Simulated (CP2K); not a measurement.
# CH2F2 (difluoromethane) at PBE/TZV2P-MOLOPT-PBE-GTH (core potential)

What is the energy change on altering one bond length of CH2F2 (difluoromethane) at PBE/TZV2P-MOLOPT-PBE-GTH (core potential)? 

The calculation is run with CP2K 2026.2.

**Experimental background.**

NIST CCCBDB quotes, for the gas: dipole moment 1.97 D.

The results are compared with them further down.

### Step 1. The molecule

CH2F2: 5 atoms, total charge 0, spin state singlet. As SMILES, `FCF`. The shape is that of a PBE0-D4/def2-TZVP optimisation.

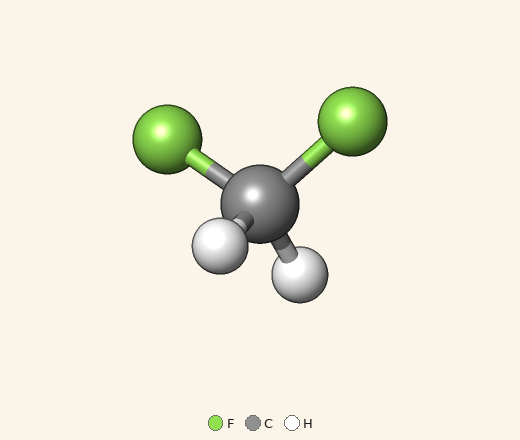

Viewed from a chosen angle; fluorine green, carbon grey, hydrogen white.

### Step 2. A single-point energy at PBE/TZV2P-MOLOPT-PBE-GTH (core potential)

Contents of run.inp:

```
&GLOBAL
  PROJECT run
  RUN_TYPE ENERGY
  PRINT_LEVEL MEDIUM
&END GLOBAL
&FORCE_EVAL
  METHOD Quickstep
  &DFT
    BASIS_SET_FILE_NAME BASIS_MOLOPT_UZH
    POTENTIAL_FILE_NAME POTENTIAL_UZH
    # Quickstep
    &QS
      METHOD GPW
      EPS_DEFAULT 1.0E-10
    &END QS
    # plane-wave cutoff in Ry
    &MGRID
      CUTOFF 400
      REL_CUTOFF 50
      NGRIDS 4
    &END MGRID
    # no periodic images
    &POISSON
      PERIODIC NONE
      POISSON_SOLVER WAVELET
    &END POISSON
    # SCF settings
    &SCF
      SCF_GUESS ATOMIC
      EPS_SCF 1.0E-06
      MAX_SCF 150
      ADDED_MOS 5
      &DIAGONALIZATION
        ALGORITHM STANDARD
      &END DIAGONALIZATION
      &MIXING
        METHOD DIRECT_P_MIXING
        ALPHA 0.4
      &END MIXING
    &END SCF
    # exchange and correlation
    &XC
      &XC_FUNCTIONAL PBE
      &END XC_FUNCTIONAL
    &END XC
    # extra output
    &PRINT
      &MOMENTS
        PERIODIC F
        REFERENCE COM
        MAX_MOMENT 1
      &END MOMENTS
      &MO ON
        ENERGIES T
        OCCUPATION_NUMBERS T
        NDIGITS 6
        &EACH
          QS_SCF 0
        &END EACH
        ADD_LAST NUMERIC
      &END MO
      &HIRSHFELD OFF
      &END HIRSHFELD
    &END PRINT
  &END DFT
  &SUBSYS
    # box in angstrom
    &CELL
      ABC 12.2 12.2 12.2
      PERIODIC NONE
    &END CELL
    &COORD
      F      5.018100     6.325550     6.797250
      C      6.101500     6.117450     6.016650
      F      7.181900     5.955150     6.812150
      H      5.948700     5.201450     5.439450
      H      6.256700     6.998550     5.387850
    &END COORD
    &KIND F
      BASIS_SET TZV2P-MOLOPT-PBE-GTH-q7
      POTENTIAL GTH-PBE-q7
    &END KIND
    &KIND C
      BASIS_SET TZV2P-MOLOPT-PBE-GTH-q4
      POTENTIAL GTH-PBE-q4
    &END KIND
    &KIND H
      BASIS_SET TZV2P-MOLOPT-PBE-GTH-q1
      POTENTIAL GTH-PBE-q1
    &END KIND
  &END SUBSYS
&END FORCE_EVAL
```

Started as:

```sh
$ OMP_NUM_THREADS=1 cp2k.psmp -i run.inp -o run.out
```

The program printed:

```text
CP2K| version string:                                       CP2K version 2026.2
[...]
 GLOBAL| Method name                                                        CP2K
[...]
 GLOBAL| Run type                                                         ENERGY
[...]
 DFT| Spin restricted Kohn-Sham (RKS) calculation                            RKS
 DFT| Multiplicity                                                             1
[...]
 DFT| Charge                                                                   0
[...]
 FUNCTIONAL| PBE:
 QS| Method:                                                                 GPW
[...]
 QS| Density cutoff [a.u.]:                                                200.0
[...]
 QS| Relative density cutoff [a.u.]:                                        25.0
[...]
                             - Atoms:                                          5
[...]
                             - Spherical basis functions:                    115
[...]
 Number of electrons:                                                         20
[...]
     1 P_Mix/Diag. 0.40E+00    3.2     0.71042658       -55.2772143633 -5.53E+01
[...]
    12 DIIS/Diag.  0.12E-05    2.6     0.00000058       -55.3588602215 -2.94E-11
  *** SCF run converged in    12 steps ***
[...]
  Overlap energy of the core charge distribution:               0.00000058980237
  Self energy of the core charge distribution:               -144.85088129923847
  Core Hamiltonian energy:                                     41.47137103552746
  Hartree energy:                                              59.80979368413995
  Exchange-correlation energy:                                -11.78914423168438
  Total energy:                                               -55.35886022145308
[...]
                     Mulliken Population Analysis
 #  Atom  Element  Kind  Atomic population                           Net charge
       1     F        1          7.255733                             -0.255733
       2     C        2          3.532446                              0.467554
       3     F        1          7.255655                             -0.255655
       4     H        3          0.978020                              0.021980
       5     H        3          0.978146                              0.021854
 # Total charge                             20.000000                 -0.000000
[...]
  Dipole moment [Debye]
    X=  0.2867683E-02 Y= -0.5167978E-01 Z= -0.1779771E+01  Total=      1.7805232
 ENERGY| Total FORCE_EVAL ( QS ) energy [hartree]            -55.358860221453078
[...]
```

Wall time 33 s (1 thread of Arm Neoverse V1, shared host); peak memory 1.2 GiB.

### Step 3. The distorted shape

Contents of molecule.xyz:

```xyz
5

F     -1.259544    -0.866143     1.452876
C     -0.176144    -1.074243     0.672276
F      0.904256    -1.236543     1.467776
H     -0.328944    -1.990243     0.095076
H      0.165300     0.864200    -0.711100
```

Contents of job.inp:

```
&GLOBAL
   PROJECT_NAME job
   RUN_TYPE ENERGY
   PRINT_LEVEL MEDIUM
&END GLOBAL
&FORCE_EVAL
   METHOD Quickstep
   &DFT
      BASIS_SET_FILE_NAME BASIS_MOLOPT_UZH
      POTENTIAL_FILE_NAME POTENTIAL_UZH
      &QS
         METHOD GPW
         EPS_DEFAULT 1.0E-10
      &END QS
      &MGRID
         CUTOFF 400
         REL_CUTOFF 50
         NGRIDS 4
      &END MGRID
      &POISSON
         PERIODIC NONE
         POISSON_SOLVER WAVELET
      &END POISSON
      &SCF
         SCF_GUESS ATOMIC
         EPS_SCF 1.0E-06
         MAX_SCF 150
         ADDED_MOS 3
         &DIAGONALIZATION
            ALGORITHM STANDARD
         &END DIAGONALIZATION
         &MIXING
            METHOD PULAY_MIXING
            ALPHA 0.4
            NBUFFER 4
         &END MIXING
      &END SCF
      &XC
         &XC_FUNCTIONAL PBE
         &END XC_FUNCTIONAL
      &END XC
      &PRINT
         &MOMENTS
            PERIODIC F
            REFERENCE COM
            MAX_MOMENT 1
         &END MOMENTS
         &MO ON
            ENERGIES T
            OCCUPATION_NUMBERS T
            NDIGITS 6
            &EACH
               QS_SCF 0
            &END EACH
            ADD_LAST NUMERIC
         &END MO
         &HIRSHFELD OFF
         &END HIRSHFELD
      &END PRINT
   &END DFT
   &SUBSYS
      &CELL
         ABC 12.9 12.9 12.9
         PERIODIC NONE
      &END CELL
      &TOPOLOGY
         COORD_FILE_NAME molecule.xyz
         COORD_FILE_FORMAT XYZ
         &CENTER_COORDINATES
         &END CENTER_COORDINATES
      &END TOPOLOGY
      &KIND F
         BASIS_SET TZV2P-MOLOPT-PBE-GTH-q7
         POTENTIAL GTH-PBE-q7
      &END KIND
      &KIND C
         BASIS_SET TZV2P-MOLOPT-PBE-GTH-q4
         POTENTIAL GTH-PBE-q4
      &END KIND
      &KIND H
         BASIS_SET TZV2P-MOLOPT-PBE-GTH-q1
         POTENTIAL GTH-PBE-q1
      &END KIND
   &END SUBSYS
&END FORCE_EVAL
```

Started as:

```sh
$ OMP_NUM_THREADS=1 cp2k.psmp -i job.inp > job.out 2>&1
```

The program printed:

```text
CP2K| version string:                                       CP2K version 2026.2
[...]
 GLOBAL| Method name                                                        CP2K
[...]
 GLOBAL| Run type                                                         ENERGY
[...]
 DFT| Spin restricted Kohn-Sham (RKS) calculation                            RKS
 DFT| Multiplicity                                                             1
[...]
 DFT| Charge                                                                   0
[...]
 FUNCTIONAL| PBE:
 QS| Method:                                                                 GPW
[...]
 QS| Density cutoff [a.u.]:                                                200.0
[...]
 QS| Relative density cutoff [a.u.]:                                        25.0
[...]
                             - Atoms:                                          5
[...]
                             - Spherical basis functions:                    115
[...]
 Number of electrons:                                                         20
[...]
     1 NoMix/Diag. 0.40E+00    3.8     0.65378157       -55.1460433442 -5.51E+01
[...]
    31 Pulay/Diag. 0.40E+00    3.7     0.00000099       -55.2030210919 -2.14E-06
  *** SCF run converged in    31 steps ***
[...]
  Overlap energy of the core charge distribution:               0.00000029743015
  Self energy of the core charge distribution:               -144.85088129923847
  Core Hamiltonian energy:                                     40.97639872469669
  Hartree energy:                                              60.23456711981585
  Exchange-correlation energy:                                -11.56310593460502
  Total energy:                                               -55.20302109190079
[...]
                     Mulliken Population Analysis
 #  Atom  Element  Kind  Atomic population                           Net charge
       1     F        1          7.210649                             -0.210649
       2     C        2          3.591693                              0.408307
       3     F        1          7.210821                             -0.210821
       4     H        3          0.936968                              0.063032
       5     H        3          1.049868                             -0.049868
 # Total charge                             20.000000                  0.000000
[...]
  Dipole moment [Debye]
    X= -0.2258873E+00 Y= -0.1340714E+01 Z= -0.4738445E+00  Total=      1.4398149
 ENERGY| Total FORCE_EVAL ( QS ) energy [hartree]            -55.203021091900794
[...]
```

It took 1.9 min on 1 thread of Arm Neoverse V1, shared host; peak memory 2 GiB.

### Step 4. Results

At PBE/TZV2P-MOLOPT-PBE-GTH (core potential):

```
                                                         quantity         value
                                        first shape: total energy  -55.35886 Eh
                                       first shape: dipole moment        1.78 D
                                         first shape: HOMO energy      -8.09 eV
                                         first shape: LUMO energy       1.32 eV
                                       first shape: HOMO–LUMO gap       9.41 eV
                                    distorted shape: total energy  -55.20302 Eh
                                   distorted shape: dipole moment        1.44 D
                                     distorted shape: HOMO energy      -6.48 eV
                                     distorted shape: LUMO energy      -4.29 eV
                                   distorted shape: HOMO–LUMO gap       2.19 eV
energy change with the C2–H5 bond stretched from 1.094 to 2.406 Å      4.241 eV
```

What this shows: One bond (distorted shape) is far stretched, which a spin-restricted single reference describes badly; a broken-symmetry solution may lie lower. With the C2–H5 bond stretched from 1.094 to 2.406 Å the energy rises by 4.24 eV (409 kJ/mol). The first shape isn't relaxed at this level, so the change isn't measured from a minimum. A restricted reference can't describe the breaking bond well at this length. The measured dipole moment is 1.97 D (NIST CCCBDB); the computed value is 0.19 D (10 %) too low.
